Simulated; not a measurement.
Run report: SrAl2Ge2, single-point calculation

System: SrAl2Ge2 (5 atoms in the cell).
Method: DFT r2SCAN, scalar-relativistic, plane waves, PAW, no spin polarisation.

The structure derives from a Materials Project entry. Figures and captions count atoms from 1; the log counts them from 0 in places.

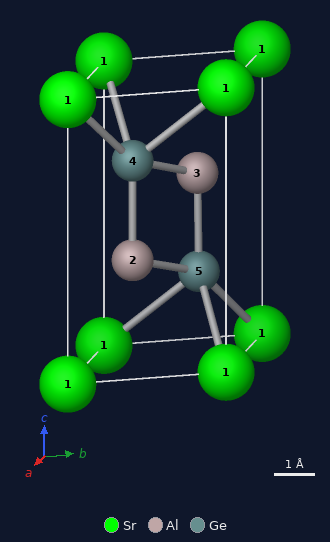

*The structure as given in the input (ball-and-stick view of the cell of the calculation, seen slightly off an axis; atoms are numbered from 1 in the order of the input). An atom can appear more than once, as a periodic image.*

Near neighbours in the periodic cell (some may lie outside the picture): Sr has 6 Ge at 3.18 to 3.23 Å; Al has 4 Ge at 2.51 to 2.61 Å; Ge has 4 Al at 2.51 to 2.61 Å and 3 Sr at 3.18 to 3.23 Å.

**Input file**
```yaml
crystal:
  lattice:
    - [4.227963519, 0.0, 0.0]
    - [-2.1139817595, 3.6615238137, 0.0]
    - [0.0, 0.0, 7.47074498]
  atoms:
    - { symbol: Sr, position: [0.0, 0.0, 0.0] }
    - { symbol: Al, position: [0.66666667, 0.33333333, 0.37611933] }
    - { symbol: Al, position: [0.33333333, 0.66666667, 0.62388067] }
    - { symbol: Ge, position: [0.66666667, 0.33333333, 0.7259518] }
    - { symbol: Ge, position: [0.3360509929, 0.6770130407, 0.2781892014] }
basis:
  ecutwfc: 500
  fft_grid_basis: typed
kpoints:
  mp_grid: { grid: [9, 9, 6] }
hamiltonian:
  xc: r2scan
  pseudopotentials: { kind: paw }
scf:
  occupations: { method: gaussian, width: 0.05 }
output:
  forces: true
  stress: true
  eigenvalues: true
  bader: true
  write_density: true
  volumetric_format: npy
```

Machine: 2 threads of Arm Neoverse N1, 98 GiB of memory available, shared host.

Command:
```bash
dft run input.yaml --threads 2 --pin off --max-ram 4096MiB --backend cpu --events-out ev --progress --plain --runs-dir out
```

**The program's output**
```
Engine: dft, aarch64-unknown-linux-gnu
Pseudopotentials: kind: paw
Pseudopotential: Sr, paw, valence charge 10, recommended cutoff 500 eV (meta_gga), Sr.paw
Pseudopotential: Al, paw, valence charge 3, recommended cutoff 500 eV (meta_gga), Al.paw
Pseudopotential: Ge, paw, valence charge 14, recommended cutoff 500 eV (meta_gga), Ge.paw
Functional definition: r2SCAN
  parameter k0 = 0.174
  parameter k1 = 0.065
  parameter a1 = 4.9479
  exchange = r2scan_x(k0 = k0, k1 = k1, a1 = a1)
  correlation = r2scan_c
Crystal: 5 atoms, lattice volume = 115.653 Å³
Basis set: ecut = 500 eV, 2937 PW (Γ), exchange–correlation on 128×128×240 points (64 copies of the dense FFT grid, shifted against one another)
Bands: 27, of which v1, the nominal top of the filled ones, is band 22 counted from 1 (21 counted from 0)
Symmetry: 1 space group operations
Space group: P1 (ITA 1), of the structure as read, at distance tolerance 4.9e-5 Å
k-points: 244 of 486 (time reversal used)
Non-local potential: Sr, projectors of the file, l = 0: 3, l = 1: 2, l = 2: 2
Non-local potential: Al, projectors of the file, l = 0: 2, l = 1: 2, l = 2: 1
Non-local potential: Ge, projectors of the file, l = 0: 2, l = 1: 2, l = 2: 3, l = 3: 1
PAW form: soft (Blöchl's): semilocal exchange-correlation on the pseudo side does not see the compensation charge
PAW frozen core: Sr, regenerated for the run's functional (the file was generated under x = pbe(κ = 0.804, μ = 0.2195149727645171), c = pbe(β = 0.06672455060314922))
PAW frozen core: Al, regenerated for the run's functional (the file was generated under x = pbe(κ = 0.804, μ = 0.2195149727645171), c = pbe(β = 0.06672455060314922))
PAW frozen core: Ge, regenerated for the run's functional (the file was generated under x = pbe(κ = 0.804, μ = 0.2195149727645171), c = pbe(β = 0.06672455060314922))
PAW one-centre angular grid: Sr, 302 points (default); XC on 160 Gauss nodes
PAW one-centre angular grid: Al, 302 points (default); XC on 160 Gauss nodes
PAW one-centre angular grid: Ge, 590 points (default); XC on 160 Gauss nodes
Initial density: superposition of atomic densities (neutral atoms: chi_scale 0, normalization atom), corrected by the library's trained network
Initial wavefunctions: pseudopotential atomic-orbital guess
Functional: x = r2scan, c = r2scan; τ floored in thin density (d = 2e-4 eV/Å³)
SCF iter   1: F=—  HF=-13244.116813 eV  |F-HF|=—  |Δ(HF+E_count)|=         —  Δρ=5.43e-3  dr2=6.05e-2  dr2_τ=2.00e-2  ethr=1.77e-3  ⟨swp⟩=8.6  Hψ=36503  notcnv=0
preconditioner: auto → Kerker (q_TF=auto, 2.322 Å⁻¹)  [metal: Δε(μ)=0.011 eV  Ē_g=7.327 eV  σ=0.050 eV  W_gap=0.13  n_scr=22 (ndim 8)  ℏωp=13.8 eV  f_vac=0.000  D(μ)=0.41/eV (n_scr^D=0)]
SCF iter   2: F=—  HF=-13244.195079 eV  |F-HF|=—  |Δ(HF+E_count)|=   7.83e-2  Δρ=3.13e-3  dr2=2.21e-2  dr2_τ=1.99e-4  ethr=1.38e-4  ⟨swp⟩=2.2  Hψ=14722  notcnv=0  defer=233
SCF iter   3: F=—  HF=-13244.191211 eV  |F-HF|=—  |Δ(HF+E_count)|=   3.87e-3  Δρ=1.78e-3  dr2=7.44e-3  dr2_τ=9.74e-5  ethr=5.03e-5  ⟨swp⟩=2.2  Hψ=11538  notcnv=0  defer=233
SCF iter   4: F=—  HF=-13244.189520 eV  |F-HF|=—  |Δ(HF+E_count)|=   1.69e-3  Δρ=4.06e-4  dr2=4.11e-4  dr2_τ=5.20e-6  ethr=1.69e-5  ⟨swp⟩=2.0  Hψ=9136  notcnv=0  defer=233
SCF iter   5: F=—  HF=-13244.189550 eV  |F-HF|=—  |Δ(HF+E_count)|=   3.02e-5  Δρ=1.16e-4  dr2=4.34e-5  dr2_τ=8.15e-7  ethr=9.35e-7  ⟨swp⟩=2.8  Hψ=10987  notcnv=0  defer=233
SCF iter   6: F=—  HF=-13244.189558 eV  |F-HF|=—  |Δ(HF+E_count)|=   7.79e-6  Δρ=3.01e-5  dr2=3.14e-6  dr2_τ=7.70e-8  ethr=9.86e-8  ⟨swp⟩=2.0  Hψ=9198  notcnv=0  defer=233
SCF iter   7: F=—  HF=-13244.189558 eV  |F-HF|=—  |Δ(HF+E_count)|=   9.76e-8  Δρ=1.81e-5  dr2=6.37e-7  dr2_τ=5.43e-9  ethr=7.14e-9  ⟨swp⟩=2.0  Hψ=11481  notcnv=0  defer=233
SCF iter   8: F=—  HF=-13244.189558 eV  |F-HF|=—  |Δ(HF+E_count)|=   2.61e-7  Δρ=8.90e-6  dr2=2.93e-7  dr2_τ=1.33e-9  ethr=1.45e-9  ⟨swp⟩=2.0  Hψ=11478  notcnv=0  defer=233
SCF iter   9: F=-13244.189558 eV  HF=-13244.189558 eV  |F-HF|=2.40e-8  |Δ(HF+E_count)|=   2.87e-8  Δρ=2.64e-6  dr2=4.10e-8  dr2_τ=2.29e-10  ethr=2.27e-10  ⟨swp⟩=9.1  Hψ=36423  notcnv=0
SCF 1 converged in 9 iterations: F = -13244.189558 eV  dr2 = 4.10e-8
  greatest PAW one-centre occupation: 0.998 electrons in one spin orbital (limit 2), on the Ge atom at site 3 (counted from 0), in its partial waves of l = 2
SCF converged after 9 iterations
Free energy (F): -13244.189558 eV
Harris-Foulkes:  -13244.189558 eV  (|F-HF|=2.40e-8)
Internal energy: -13244.188923 eV  (E = F + TS)
E sigma→0 (E₀):  -13244.189240 eV
Entropy (-TS):   -0.000635 eV (-0.127 meV/atom)
Fermi energy:    8.031195 eV
--- Per-component energies (eV) ---
  E_band       = -395.019659
  E_kinetic    = 515.772928
  E_local      = -5967.178630  (includes V_loc(G=0)·N_el)
  E_nonlocal   = 1059.507529
  E_hartree    = 2526.855344
  E_xc         = -376.470457
  E_vxc        = -377.037916  (∫ρ·V_xc dr)
  E_paw        = -7729.476003  (= ΣΔE_a)
  E_vpaw       = -699.153391  (= ΣTr[D̂ρ^β])
  E_aug_tail   = 0.000032  (compensation charges beyond the density's cutoff)
  E_vtau       = 19.360191  (kinetic-family band-sum trace: ∫τ·v_τ [+ j·A + Jᵃ·Aᵃ] dr)
  E_ewald      = -3270.761881
  E_core_change = -2.437784  (= ΣΔE_core)
  E_smearing   = -0.000635  (= −TS)
  E_closure    = -0.000000  (closes the sum)
  Σ components = -13244.189558   (vs F -13244.189558, Δ=0.00e0)
--- Forces (eV/Å), atoms counted from 1 ---
  atom   1  Sr    -0.01283615     0.04328316     0.01646950
  atom   2  Al    -0.05854170     0.24379114     0.06089959
  atom   3  Al    -0.00101805     0.00362573     0.11519194
  atom   4  Ge     0.00284921    -0.00868359     0.08100684
  atom   5  Ge     0.06954571    -0.28201534    -0.27370516
  max |Σ_I F_I| component: 1.37e-4 eV/Å
--- Stress (GPa, compression-positive) ---
       -0.194644       0.049774      -0.008748
        0.049775       0.202776       0.081481
       -0.008747       0.081480       0.429877
  P = ⅓ Tr σ = 0.1460 GPa (1.460 kbar)
--- Band table (eV; the first three rows and the last of 244) ---
  k-point 0: bands = ["-28.8606", "-16.4598", "-16.4589", "-16.4542", "-16.4363", "-16.4341", "-16.4281", "-16.4273", "-16.4235", "-16.4045", "-16.4042", "-10.3535", "-10.2124", "-10.2111", "-3.4538", "-1.3959", "2.7650", "6.4560", "6.5380", "7.6859", "8.1340", "8.1859", "8.7471", "9.4373", "10.3500", "10.6863", "10.7523"]
  k-point 1: bands = ["-28.8606", "-16.4598", "-16.4589", "-16.4542", "-16.4363", "-16.4341", "-16.4280", "-16.4273", "-16.4235", "-16.4045", "-16.4042", "-10.3541", "-10.2124", "-10.2111", "-3.4088", "-1.5094", "2.9991", "6.5009", "6.5844", "7.1926", "7.9873", "8.0356", "8.4232", "10.0137", "10.5924", "10.6442", "10.6887"]
  k-point 2: bands = ["-28.8606", "-16.4598", "-16.4589", "-16.4542", "-16.4363", "-16.4341", "-16.4280", "-16.4273", "-16.4235", "-16.4045", "-16.4042", "-10.3553", "-10.2124", "-10.2111", "-3.3055", "-1.7367", "3.5701", "6.2177", "6.6128", "6.7007", "7.7082", "7.7477", "8.3602", "10.0577", "10.4204", "10.4601", "11.5395"]
  k-point 243: bands = ["-28.8492", "-16.4599", "-16.4576", "-16.4514", "-16.4361", "-16.4340", "-16.4287", "-16.4253", "-16.4208", "-16.4051", "-16.4031", "-10.3985", "-10.2935", "-10.2668", "-2.0375", "-0.8139", "2.1960", "3.1862", "4.7924", "5.0071", "6.2966", "6.7379", "8.9677", "9.9946", "10.6571", "11.4133", "11.8471"]
--- Bader charges: 5 sites ---
  site symbol  charge [e]  shift [e]
     0     Sr      1.3910     0.0000
     1     Al      1.7644     0.0028
     2     Al      1.7636     0.0029
     3     Ge     -2.4473     0.0029
     4     Ge     -2.4717     0.0028
  estimated error of the sums over rays = 4.4e-4 e
```

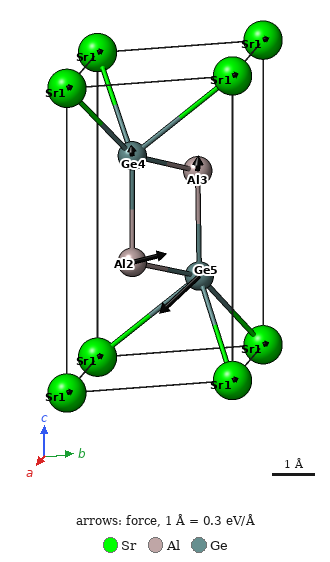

*Forces on the atoms as black arrows (ball-and-stick view of the cell of the calculation, seen slightly off an axis; atoms are numbered from 1 in the order of the input).*

The largest act on Ge5 (0.40 eV/Å); Al2 (0.26 eV/Å). The geometry is not a stationary point of this energy.

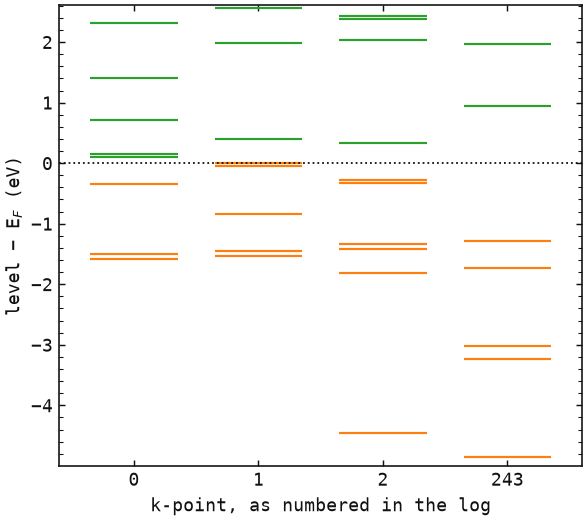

*Kohn–Sham levels near the Fermi level (dotted) at the few k-points that the log prints; levels within 0.02 eV of each other stand side by side.*

The system is metallic on the full mesh.

**Summary**

```json
{"quantity": "outcome", "value": "converged"}
{"quantity": "space group (tolerance 0.01 Å)", "value": "P1 (1)"}
{"quantity": "electrons treated", "value": "44"}
{"quantity": "free energy", "value": "−13244.1896 eV"}
{"quantity": "Fermi energy", "value": "8.031 eV"}
{"quantity": "gap on the k-point mesh", "value": "none (metallic)"}
{"quantity": "pressure", "value": "0.15 GPa"}
{"quantity": "largest force (length of the vector)", "value": "0.399 eV/Å"}
{"quantity": "wall time", "value": "4 min (CPU time 8 min)"}
{"quantity": "peak memory", "value": "1.1 GiB"}
```
